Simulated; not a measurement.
**Geometry relaxation, with input and output: H2O**

- system: H2O
- method: RKS PBE0-D4/def2-TZVP

Figures and captions count atoms from 1; the log counts them from 0 in places.

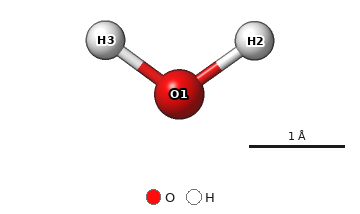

**Figure 1.** The input geometry (ball-and-stick view, seen on its broad side; atoms are numbered from 1 in the order of the input).

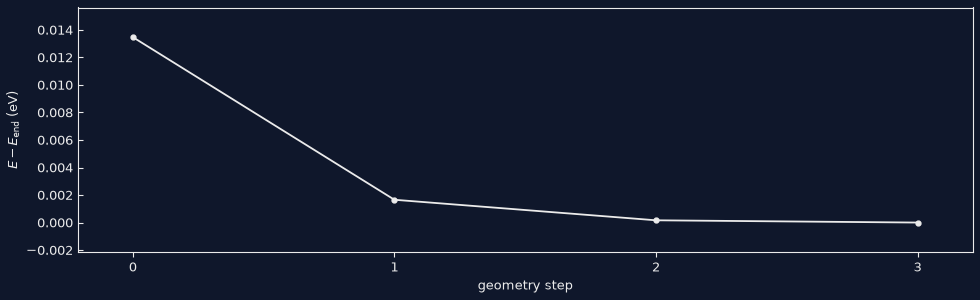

**Figure 2.** Progress of the relaxation, step by step (the first geometry is step 0 here and step 1 in the log).

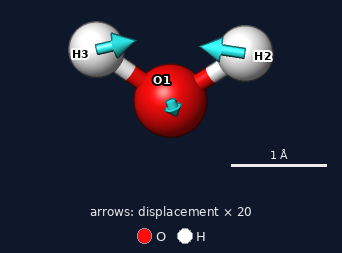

**Figure 3.** The starting structure with the displacements as teal arrows, magnified 20 times (ball-and-stick view, seen at a tilt). The two geometries are laid on each other by the best rigid fit. The atom that moves furthest after the best rigid fit is H2 (0.025 Å). By element the largest moves are H 0.025 Å, O 0.010 Å. Among the contacts that change: O1–H2 0.974 → 0.960 Å, O1–H3 0.964 → 0.960 Å. Among the angles that change: H2–O1–H3 108.1° → 105.1°. The energy falls by 0.013 eV in 3 geometry steps. Largest force component: 0.64 eV/Å at the start, 0.00017 eV/Å at the end. (Atoms are counted from 1 in the order of the input.)

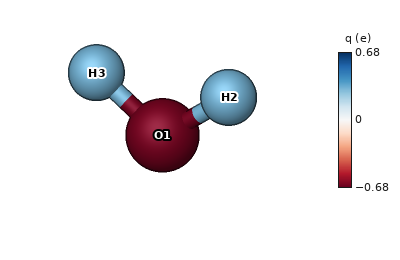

**Figure 4.** Mulliken charges, as the colour of each atom (ball-and-stick view, seen at a tilt; atoms are numbered from 1 in the order of the input; Mulliken charges depend strongly on the basis). By element: O −0.65 and H +0.32 e.

The input that produced these results follows, with the program's output.

Input:
```yaml
crystal:
  periodic: [false, false, false]
  atoms:
    - {symbol: O, position_ang: [1.062934, -0.194142, -0.871419]}
    - {symbol: H, position_ang: [1.095538, -1.027385, -0.367527]}
    - {symbol: H, position_ang: [0.998015, -0.413772, -1.808250]}
basis:
  gaussian: {orbitals: def2-TZVP}
hamiltonian: {xc: pbe0, dispersion: d4}
relax: {f_tol: 0.005, max_steps: 200}
```

Run as:
```bash
dft run in.yaml --threads 4 --pin off --events-out ev --progress --plain --max-ram 9574MiB
```

Log:
```
Functional definition: PBE0
  name "PBE0"
  cite "Adamo & Barone, J. Chem. Phys. 110, 6158 (1999) doi:10.1063/1.478522"
  cite "Perdew, Burke & Ernzerhof, Phys. Rev. Lett. 77, 3865 (1996) doi:10.1103/PhysRevLett.77.3865"
  parent pbe
  parameter a = 0.25
  parameter kappa = 0.804
  parameter beta = 0.06672455060314922
  exchange = (1 - a)*pbe_x(kappa = kappa, mu = beta*pi^2/3) + a*exact_x
  correlation = pbe_c(beta = beta)
239 factors; their error is unknown
mean field evaluation 1: about -2074.4104 eV, gradient 5.0e1 eV
mean field evaluation 2: about -2069.4713 eV, gradient 7.3e1 eV
mean field evaluation 4: about -2078.3159 eV, gradient 1.7e-1 eV
mean field evaluation 8: about -2078.3195 eV, gradient 2.5e-1 eV
mean field -2078.31959234 eV, -76.3768362827 hartree, gradient 2.1e-5 eV, S^2 0.000000; 0 other end points of the search recorded, 0 dependent functions left out
the calculation of the forces begins
reference -2078.31960644 eV, -76.3768368011 hartree; 5, 5 occupied and 38, 38 virtual orbitals, 239 factors
relax step   1: F+E_penalty+E_count = -2078.32386092 eV  Δ(F+E_penalty+E_count) = +0.000e0 eV  max|allowed force component| = 6.418e-1 eV/Å  Δτ_max = 0.0000 Å  (23 SCF iters, accepted)
these checks for a lower state are left out or cut short: starts, cluster_reference, orbital_swaps, neighbouring_geometries, increment
239 factors; their error is unknown
mean field evaluation 16: about -2078.3260 eV, gradient 1.1e0 eV
mean field -2078.33142495 eV, -76.3772711233 hartree, gradient 1.2e-5 eV, S^2 0.000000; 0 other end points of the search recorded, 0 dependent functions left out
the calculation of the forces begins
reference -2078.33143892 eV, -76.3772716367 hartree; 5, 5 occupied and 38, 38 virtual orbitals, 239 factors
relax step   2: F+E_penalty+E_count = -2078.33567582 eV  Δ(F+E_penalty+E_count) = -1.181e-2 eV  max|allowed force component| = 1.821e-1 eV/Å  Δτ_max = 0.0158 Å  (27 SCF iters, accepted)
these checks for a lower state are left out or cut short: starts, cluster_reference, orbital_swaps, neighbouring_geometries, increment
239 factors; their error is unknown
mean field -2078.33290723 eV, -76.3773255961 hartree, gradient 1.2e-5 eV, S^2 0.000000; 0 other end points of the search recorded, 0 dependent functions left out
the calculation of the forces begins
reference -2078.33292128 eV, -76.3773261126 hartree; 5, 5 occupied and 38, 38 virtual orbitals, 239 factors
relax step   3: F+E_penalty+E_count = -2078.33716923 eV  Δ(F+E_penalty+E_count) = -1.493e-3 eV  max|allowed force component| = 1.026e-1 eV/Å  Δτ_max = 0.0089 Å  (28 SCF iters, accepted)
these checks for a lower state are left out or cut short: starts, cluster_reference, orbital_swaps, neighbouring_geometries, increment
239 factors; their error is unknown
mean field evaluation 32: about -2078.3294 eV, gradient 3.1e-1 eV
mean field -2078.33307679 eV, -76.3773318275 hartree, gradient 1.2e-5 eV, S^2 0.000000; 0 other end points of the search recorded, 0 dependent functions left out
the calculation of the forces begins
reference -2078.33309080 eV, -76.3773323421 hartree; 5, 5 occupied and 38, 38 virtual orbitals, 239 factors
relax step   4: F+E_penalty+E_count = -2078.33733262 eV  Δ(F+E_penalty+E_count) = -1.634e-4 eV  max|allowed force component| = 1.670e-4 eV/Å  Δτ_max = 0.0014 Å  (27 SCF iters, accepted)
239 factors; their error is unknown
mean field -2078.33307679 eV, -76.3773318275 hartree, gradient 1.2e-5 eV, S^2 0.000000; 1 other end points of the search recorded, 0 dependent functions left out
the calculation of the forces begins
reference -2078.33309080 eV, -76.3773323421 hartree; 5, 5 occupied and 38, 38 virtual orbitals, 239 factors
Total energy: -2078.33734662 eV, -76.3774887407 hartree
Atom 0 at     1.063425    -0.186653    -0.864538 Å, force     0.000005    -0.000037     0.000079 eV/Å
Atom 1 at     1.093904    -1.020993    -0.391522 Å, force    -0.000011     0.000109    -0.000167 eV/Å
Atom 2 at     0.999157    -0.427653    -1.791135 Å, force     0.000006    -0.000072     0.000088 eV/Å
Dipole moment:    -0.012459    -0.396509    -0.167249 e Å
```

Trajectory as extended XYZ (Å, eV, eV/Å), 4 frames, from step=1 to step=4:
```
3
Properties=species:S:1:pos:R:3:forces:R:3 step=1 energy=-2078.32386
O     1.0629   -0.1941   -0.8714    0.0175  -0.3981   0.2688
H     1.0955   -1.0274   -0.3675   -0.0427   0.5732  -0.6418
H     0.9980   -0.4138   -1.8082    0.0252  -0.1751   0.3730
3
Properties=species:S:1:pos:R:3:forces:R:3 step=2 energy=-2078.33568
O     1.0632   -0.1920   -0.8676    0.0076   0.0241   0.1103
H     1.0945   -1.0219   -0.3823   -0.0123   0.0793  -0.1821
H     0.9988   -0.4214   -1.7973    0.0047  -0.1034   0.0717
3
Properties=species:S:1:pos:R:3:forces:R:3 step=3 energy=-2078.33717
O     1.0635   -0.1854   -0.8639   -0.0040  -0.1026  -0.0551
H     1.0939   -1.0218   -0.3912   -0.0023   0.0735  -0.0356
H     0.9991   -0.4280   -1.7921    0.0063   0.0291   0.0907
3
Properties=species:S:1:pos:R:3:forces:R:3 step=4 energy=-2078.33733
O     1.0634   -0.1867   -0.8645    0.0000   0.0000   0.0001
H     1.0939   -1.0210   -0.3915    0.0000   0.0001  -0.0002
H     0.9992   -0.4277   -1.7911    0.0000  -0.0001   0.0001
```

Key numbers:

| quantity | value |
| --- | --- |
| outcome | converged |
| total energy | −2078.3373 eV |
| mean-field energy | −2078.3331 eV |
| dispersion energy | −0.0043 eV |
| SCF solution under orbital rotations | stable |
| largest force (length of the vector) at the end | under 0.001 eV/Å |
| dipole moment | 2.07 D |
| hardware | 4 threads of Intel Xeon, 163 GiB of memory available, shared host |
| peak memory | 0.43 GiB |

Timing: the PBE0-D4/def2-TZVP relaxation behind this (3 atoms in its input) took 0.45 s (wall time) on 4 threads of Intel Xeon 6975P-C. The machine was shared, and the program was a development build.
